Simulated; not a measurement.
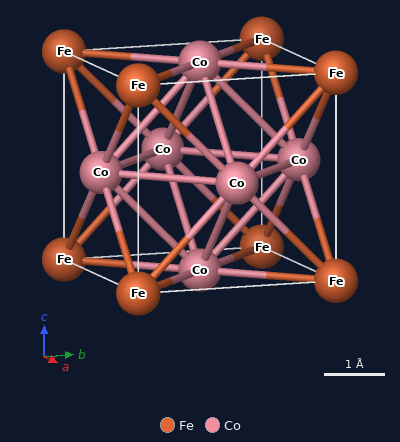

The starting structure (ball-and-stick view of the cell of the calculation, seen slightly off an axis). An atom can appear more than once, as a periodic image. Near neighbours in the periodic cell (some may lie outside the picture): Fe has 12 Co at 2.50 Å; Co has 8 Co at 2.50 Å and 4 Fe at 2.50 Å.

# Run report: FeCo₃, geometry relaxation (part 1 of 3)

The run: geometry relaxation of FeCo₃ (Pm-3m, 4 atoms in the cell). Method and program: DFT r2SCAN, scalar-relativistic, plane waves, PAW, spin-polarised.

The structure derives from a Materials Project entry. It belongs to a series of runs on one base structure; here: relaxed kmesh: [1, 1, 1] Gamma-centred. Figures and captions count atoms from 1; the log counts them from 0 in places.

**Output**
```
Engine: dft, x86_64-unknown-linux-gnu
Pseudopotentials: kind: paw
Pseudopotential: Fe, paw, valence charge 16, recommended cutoff 500 eV (meta_gga), Fe.paw
Pseudopotential: Co, paw, valence charge 17, recommended cutoff 500 eV (meta_gga), Co.paw
Functional definition: r2SCAN
  parameter k0 = 0.174
  parameter k1 = 0.065
  parameter a1 = 4.9479
  exchange = r2scan_x(k0 = k0, k1 = k1, a1 = a1)
  correlation = r2scan_c
Crystal: 4 atoms, lattice volume = 44.201 Å³
Basis set: ecut = 500 eV, 1141 PW (Γ), exchange–correlation on 108×108×108 points (64 copies of the dense FFT grid, shifted against one another)
Bands: 46, of which v1, the nominal top of the filled ones, is band 34 counted from 1 (33 counted from 0)
Symmetry: 48 space group operations
Space group: Pm-3m (ITA 221), of the structure as read, at distance tolerance 3.5e-5 Å
Magnetic group: BNS 221.92 (UNI 1594), of the structure as read, at distance tolerance 3.5e-5 Å
k-points: 1
Non-local potential: Fe, projectors of the file, l = 0: 3, l = 1: 2, l = 2: 3, l = 3: 1
Non-local potential: Co, projectors of the file, l = 0: 3, l = 1: 2, l = 2: 3, l = 3: 1
PAW form: soft (Blöchl's): semilocal exchange-correlation on the pseudo side does not see the compensation charge
PAW frozen core: Fe, regenerated for the run's functional (the file was generated under x = pbe(κ = 0.804, μ = 0.2195149727645171), c = pbe(β = 0.06672455060314922))
PAW frozen core: Co, regenerated for the run's functional (the file was generated under x = pbe(κ = 0.804, μ = 0.2195149727645171), c = pbe(β = 0.06672455060314922))
PAW one-centre angular grid: Fe, 590 points (default); XC on 160 Gauss nodes
PAW one-centre angular grid: Co, 590 points (default); XC on 160 Gauss nodes
Initial density: superposition of atomic densities (chi_scale 0.1, normalization cell)
Starting moments: Σ|m| = 9.48 μB on 4 of 4 sites
Initial wavefunctions: pseudopotential atomic-orbital guess
Functional: x = r2scan, c = r2scan; τ floored in thin density (d = 2e-4 eV/Å³)
SCF iter   1: F=—  HF=-19870.490412 eV  |F-HF|=—  |Δ(HF+E_count)|=         —  Δρ=1.63e-1 (↑8.50e-2 ↓1.63e-1)  dr2=2.13e0  dr2_τ=7.78e-2  dr2_m=5.90e0  M=13.000 μB ∫|m|=13.027 μB  β_m=0.81  ethr=3.10e-3  ⟨swp⟩=8.5  Hψ=360  notcnv=0
Mixer restart at iter 1: flushing history
preconditioner: auto → Resta (q_TF=auto, 2.924 Å⁻¹)  ε∞=14.0  [insulator: Δε(μ)=0.832 eV  Ē_g=9.152 eV  σ=0.100 eV  W_gap=0.77  n_scr=18 (ndim 8)  ℏωp=33.0 eV  f_vac=0.000  D(μ)=19.65/eV (n_scr^D=514)  ε∞_Penn≈14.0]
spin=Collinear: Resta preconditioning applied to the charge; magnetization (m = ρ↑ − ρ↓) channel mixes plain (no charge-response kernel on spin).
SCF iter   2: F=—  HF=-19871.119665 eV  |F-HF|=—  |Δ(HF+E_count)|=   6.29e-1  Δρ=2.19e-2 (↑2.19e-2 ↓2.08e-2)  dr2=1.27e-1  dr2_τ=2.98e-2  dr2_m=9.56e-2  M=13.000 μB ∫|m|=13.060 μB  β_m=1.00  ethr=3.10e-3  ⟨swp⟩=2.5  Hψ=163  notcnv=0  defer=7  κ⁻¹=1.0e0(r=1)
preconditioner: auto → Kerker (q_TF=auto, 2.924 Å⁻¹)  [metal: Δε(μ)=0.000 eV  Ē_g=9.569 eV  σ=0.100 eV  W_gap=0.00  n_scr=18 (ndim 8)  ℏωp=33.0 eV  f_vac=0.000  D(μ)=11.28/eV (n_scr^D=250)]
spin=Collinear: Kerker preconditioning applied to the charge; magnetization (m = ρ↑ − ρ↓) channel mixes plain (no charge-response kernel on spin).
SCF iter   3: F=—  HF=-19872.897073 eV  |F-HF|=—  |Δ(HF+E_count)|=         —  Δρ=6.44e-2 (↑1.05e-2 ↓6.44e-2)  dr2=1.07e0  dr2_τ=4.88e-3  dr2_m=4.23e-1  M=13.000 μB ∫|m|=13.147 μB  β_m=1.00  ethr=1.89e-4  ⟨swp⟩=3.0  Hψ=178  notcnv=0  defer=7
Mixer restart at iter 3: flushing history
SCF iter   4: F=—  HF=-19875.817710 eV  |F-HF|=—  |Δ(HF+E_count)|=    2.92e0  Δρ=8.72e-2 (↑3.53e-2 ↓8.72e-2)  dr2=3.18e0  dr2_τ=1.46e-2  dr2_m=3.56e-1  M=12.885 μB ∫|m|=12.992 μB  β_m=1.00  ethr=7.46e-5  ⟨swp⟩=3.0  Hψ=236  notcnv=0  defer=7
SCF iter   5: F=—  HF=-19875.628862 eV  |F-HF|=—  |Δ(HF+E_count)|=   1.89e-1  Δρ=2.79e-2 (↑2.36e-2 ↓2.79e-2)  dr2=6.88e-1  dr2_τ=3.32e-2  dr2_m=3.18e-3  M=13.000 μB ∫|m|=13.094 μB  β_m=1.00  ethr=7.46e-5  ⟨swp⟩=3.0  Hψ=230  notcnv=0  defer=7  κ⁻¹=1.0e0(r=1)
SCF iter   6: F=—  HF=-19875.853508 eV  |F-HF|=—  |Δ(HF+E_count)|=   2.25e-1  Δρ=1.08e-2 (↑8.71e-3 ↓1.08e-2)  dr2=1.22e-1  dr2_τ=8.49e-4  dr2_m=1.13e-3  M=13.000 μB ∫|m|=13.094 μB  β_m=1.00  ethr=7.46e-5  ⟨swp⟩=3.0  Hψ=199  notcnv=0  defer=7  κ⁻¹=6.9e-2(r=2)
SCF iter   7: F=—  HF=-19875.908577 eV  |F-HF|=—  |Δ(HF+E_count)|=   5.51e-2  Δρ=5.26e-3 (↑5.26e-3 ↓5.18e-3)  dr2=3.47e-2  dr2_τ=6.70e-4  dr2_m=1.15e-4  M=13.000 μB ∫|m|=13.094 μB  β_m=1.00  ethr=7.46e-5  ⟨swp⟩=2.0  Hψ=136  notcnv=0  defer=7  κ⁻¹=1.9e-3(r=3)
SCF iter   8: F=—  HF=-19875.895397 eV  |F-HF|=—  |Δ(HF+E_count)|=   1.32e-2  Δρ=3.41e-3 (↑3.41e-3 ↓2.86e-3)  dr2=4.57e-3  dr2_τ=1.46e-4  dr2_m=1.75e-3  M=12.901 μB ∫|m|=12.997 μB  β_m=1.00  ethr=5.18e-5  ⟨swp⟩=2.0  Hψ=153  notcnv=0  defer=7  κ⁻¹=1.3e-3(r=4)
SCF iter   9: F=—  HF=-19875.894346 eV  |F-HF|=—  |Δ(HF+E_count)|=   1.05e-3  Δρ=2.97e-3 (↑2.97e-3 ↓2.39e-3)  dr2=3.89e-3  dr2_τ=8.13e-5  dr2_m=6.62e-4  M=12.844 μB ∫|m|=12.940 μB  β_m=1.00  ethr=6.82e-6  ⟨swp⟩=2.5  Hψ=161  notcnv=0  defer=7  κ⁻¹=7.0e-4(r=5)
SCF iter  10: F=—  HF=-19875.899256 eV  |F-HF|=—  |Δ(HF+E_count)|=   4.91e-3  Δρ=3.05e-3 (↑2.15e-3 ↓3.05e-3)  dr2=5.57e-3  dr2_τ=6.00e-5  dr2_m=1.85e-4  M=12.876 μB ∫|m|=12.971 μB  β_m=1.00  ethr=5.80e-6  ⟨swp⟩=1.5  Hψ=95  notcnv=0  defer=7  κ⁻¹=4.0e-5(r=6)
SCF iter  11: F=—  HF=-19875.906111 eV  |F-HF|=—  |Δ(HF+E_count)|=   6.86e-3  Δρ=1.16e-3 (↑1.16e-3 ↓9.75e-4)  dr2=8.51e-4  dr2_τ=8.83e-6  dr2_m=1.18e-4  M=12.965 μB ∫|m|=13.061 μB  β_m=1.00  ethr=5.80e-6  ⟨swp⟩=2.0  Hψ=166  notcnv=0  defer=7  κ⁻¹=1.9e-5(r=7)
SCF iter  12: F=—  HF=-19875.906781 eV  |F-HF|=—  |Δ(HF+E_count)|=   6.70e-4  Δρ=1.79e-3 (↑6.43e-4 ↓1.79e-3)  dr2=7.62e-4  dr2_τ=7.31e-6  dr2_m=4.70e-4  M=12.996 μB ∫|m|=13.092 μB  β_m=1.00  ethr=1.27e-6  ⟨swp⟩=2.0  Hψ=158  notcnv=0  defer=7  κ⁻¹=7.9e-6(r=8)
SCF iter  13: F=—  HF=-19875.907209 eV  |F-HF|=—  |Δ(HF+E_count)|=   4.28e-4  Δρ=3.88e-4 (↑2.68e-4 ↓3.88e-4)  dr2=7.63e-5  dr2_τ=1.30e-6  dr2_m=2.46e-5  M=12.991 μB ∫|m|=13.088 μB  β_m=1.00  ethr=1.14e-6  ⟨swp⟩=2.0  Hψ=135  notcnv=0  defer=7  κ⁻¹=2.5e-5(r=8)
SCF iter  14: F=—  HF=-19875.907224 eV  |F-HF|=—  |Δ(HF+E_count)|=   1.44e-5  Δρ=4.47e-4 (↑2.37e-4 ↓4.47e-4)  dr2=4.04e-5  dr2_τ=1.03e-6  dr2_m=3.52e-5  M=12.988 μB ∫|m|=13.084 μB  β_m=1.00  ethr=1.14e-7  ⟨swp⟩=2.0  Hψ=154  notcnv=0  defer=7  κ⁻¹=8.8e-5(r=8)
SCF iter  15: F=—  HF=-19875.907179 eV  |F-HF|=—  |Δ(HF+E_count)|=   4.46e-5  Δρ=5.20e-4 (↑1.66e-4 ↓5.20e-4)  dr2=7.36e-5  dr2_τ=7.14e-7  dr2_m=2.95e-5  M=12.985 μB ∫|m|=13.081 μB  β_m=1.00  ethr=6.04e-8  ⟨swp⟩=2.0  Hψ=160  notcnv=0  defer=7  κ⁻¹=3.9e-5(r=8)
SCF iter  16: F=—  HF=-19875.907251 eV  |F-HF|=—  |Δ(HF+E_count)|=   7.23e-5  Δρ=1.47e-4 (↑5.54e-5 ↓1.47e-4)  dr2=6.33e-6  dr2_τ=6.72e-8  dr2_m=2.30e-6  M=12.988 μB ∫|m|=13.085 μB  β_m=1.00  ethr=6.04e-8  ⟨swp⟩=2.0  Hψ=142  notcnv=0  defer=7  κ⁻¹=1.9e-5(r=8)
SCF iter  17: F=—  HF=-19885.755836 eV  |F-HF|=—  |Δ(HF+E_count)|=         —  Δρ=4.64e-1 (↑4.57e-1 ↓4.64e-1)  dr2=5.43e-2  dr2_τ=7.28e-1  dr2_m=8.60e1  M=3.000 μB ∫|m|=8.103 μB  β_m=1.00  ethr=9.45e-9  ⟨swp⟩=2.0  Hψ=154  notcnv=0  defer=7
Mixer restart at iter 17: flushing history
SCF iter  18: F=—  HF=-19873.439018 eV  |F-HF|=—  |Δ(HF+E_count)|=    1.23e1  Δρ=4.16e-2 (↑4.16e-2 ↓4.08e-2)  dr2=1.65e0  dr2_τ=6.60e-3  dr2_m=1.33e-1  M=3.000 μB ∫|m|=8.017 μB  β_m=1.00  ethr=7.46e-5  ⟨swp⟩=4.5  Hψ=258  notcnv=0  defer=7
SCF iter  19: F=—  HF=-19873.581626 eV  |F-HF|=—  |Δ(HF+E_count)|=   1.43e-1  Δρ=1.86e-2 (↑1.86e-2 ↓1.38e-2)  dr2=3.80e-1  dr2_τ=9.30e-3  dr2_m=5.51e-3  M=3.000 μB ∫|m|=7.969 μB  β_m=1.00  ethr=7.46e-5  ⟨swp⟩=2.5  Hψ=193  notcnv=0  defer=12  κ⁻¹=1.0e0(r=1)
SCF iter  20: F=—  HF=-19873.702649 eV  |F-HF|=—  |Δ(HF+E_count)|=   1.21e-1  Δρ=7.98e-3 (↑6.77e-3 ↓7.98e-3)  dr2=7.74e-2  dr2_τ=8.84e-4  dr2_m=2.64e-4  M=3.000 μB ∫|m|=7.950 μB  β_m=1.00  ethr=7.46e-5  ⟨swp⟩=2.0  Hψ=172  notcnv=0  defer=12  κ⁻¹=4.5e-2(r=2)
SCF iter  21: F=—  HF=-19873.739641 eV  |F-HF|=—  |Δ(HF+E_count)|=   3.70e-2  Δρ=4.75e-3 (↑4.39e-3 ↓4.75e-3)  dr2=2.06e-2  dr2_τ=5.75e-4  dr2_m=9.38e-5  M=3.000 μB ∫|m|=7.936 μB  β_m=1.00  ethr=7.46e-5  ⟨swp⟩=2.0  Hψ=131  notcnv=0  defer=12  κ⁻¹=7.2e-3(r=3)
SCF iter  22: F=—  HF=-19873.753228 eV  |F-HF|=—  |Δ(HF+E_count)|=         —  Δρ=4.00e-3 (↑2.52e-3 ↓4.00e-3)  dr2=6.97e-3  dr2_τ=1.40e-4  dr2_m=4.34e-4  M=3.000 μB ∫|m|=7.902 μB  ethr=3.07e-5  ⟨swp⟩=2.5  Hψ=188  notcnv=0  defer=12
Mixer restart at iter 22: flushing history
SCF iter  23: F=—  HF=-19875.907255 eV  |F-HF|=—  |Δ(HF+E_count)|=         —  Δρ=1.43e-4 (↑4.53e-5 ↓1.43e-4)  dr2=6.56e-6  dr2_τ=6.11e-8  dr2_m=2.62e-6  M=12.990 μB ∫|m|=13.086 μB  β_m=1.00  ethr=9.45e-9  ⟨swp⟩=3.0  Hψ=156  notcnv=0  defer=7
SCF iter  24: F=—  HF=-19875.907254 eV  |F-HF|=—  |Δ(HF+E_count)|=   7.26e-7  Δρ=4.70e-5 (↑3.60e-5 ↓4.70e-5)  dr2=1.12e-6  dr2_τ=2.92e-8  dr2_m=3.34e-7  M=12.990 μB ∫|m|=13.086 μB  β_m=1.00  ethr=9.45e-9  ⟨swp⟩=1.0  Hψ=108  notcnv=0  defer=7  κ⁻¹=1.0e0(r=1)
SCF iter  25: F=—  HF=-19875.907254 eV  |F-HF|=—  |Δ(HF+E_count)|=   3.82e-8  Δρ=2.39e-5 (↑2.16e-5 ↓2.39e-5)  dr2=5.49e-7  dr2_τ=8.45e-9  dr2_m=1.46e-8  M=12.990 μB ∫|m|=13.086 μB  β_m=1.00  ethr=1.68e-9  ⟨swp⟩=1.0  Hψ=92  notcnv=0  defer=7  κ⁻¹=2.3e-2(r=2)
SCF iter  26: F=—  HF=-19875.907255 eV  |F-HF|=—  |Δ(HF+E_count)|=   6.45e-8  Δρ=1.17e-5 (↑1.17e-5 ↓1.17e-5)  dr2=1.09e-7  dr2_τ=2.59e-9  dr2_m=1.26e-9  M=12.989 μB ∫|m|=13.086 μB  β_m=1.00  ethr=8.19e-10  ⟨swp⟩=2.0  Hψ=137  notcnv=0  defer=7  κ⁻¹=4.6e-3(r=3)
SCF iter  27: F=-19875.907255 eV  HF=-19875.907255 eV  |F-HF|=3.19e-8  |Δ(HF+E_count)|=   1.01e-7  Δρ=9.17e-6 (↑7.12e-6 ↓9.17e-6)  dr2=4.71e-8  dr2_τ=1.28e-9  dr2_m=2.83e-9  M=12.989 μB ∫|m|=13.086 μB  ethr=1.49e-10  ⟨swp⟩=8.5  Hψ=430  notcnv=0
SCF 1 converged in 27 iterations: F = -19875.907255 eV  dr2 = 4.71e-8
  greatest PAW one-centre occupation: 1.008 electrons in one spin orbital (limit 2), on the Fe atom at site 0 (counted from 0), in its partial waves of l = 1
relax step   1: F+E_penalty+E_count = -19875.90725469 eV  Δ(F+E_penalty+E_count) = +0.000e0 eV  max|allowed force component| = 5.197e-26 eV/Å  Δτ_max = 0.0000 Å  P = +22.065 GPa  Ω = 44.201 Å³  (27 SCF iters, dr2 threshold 1.00e-7 eV, accepted)
Crystal: 4 atoms, lattice volume = 46.879 Å³
Basis set: ecut = 500 eV, 1213 PW (Γ), exchange–correlation on 108×108×108 points (64 copies of the dense FFT grid, shifted against one another)
Initial density: handed on by an earlier stage of this run
Starting moments: Σ|m| = 9.48 μB on 4 of 4 sites; this step starts from the density that it was given
Initial wavefunctions: those handed on with the density
iter 1 solved again at ethr=2.84e-4 eV; its pass at ethr=3.10e-3 eV (dr2=1.90e-1 eV) is discarded
```

Run time: the r2SCAN cell relaxation behind this (4 atoms in its input) took 23 s (wall time) on one thread of virtual AMD Turin (Zen 5), with a peak memory of 0.45 GiB. The command was `dft run input.yaml --threads 1 --pin off --max-ram 2560MiB --backend cpu --events-out ev --progress --plain --runs-dir out`. The host was shared with other jobs. The program was a development build.
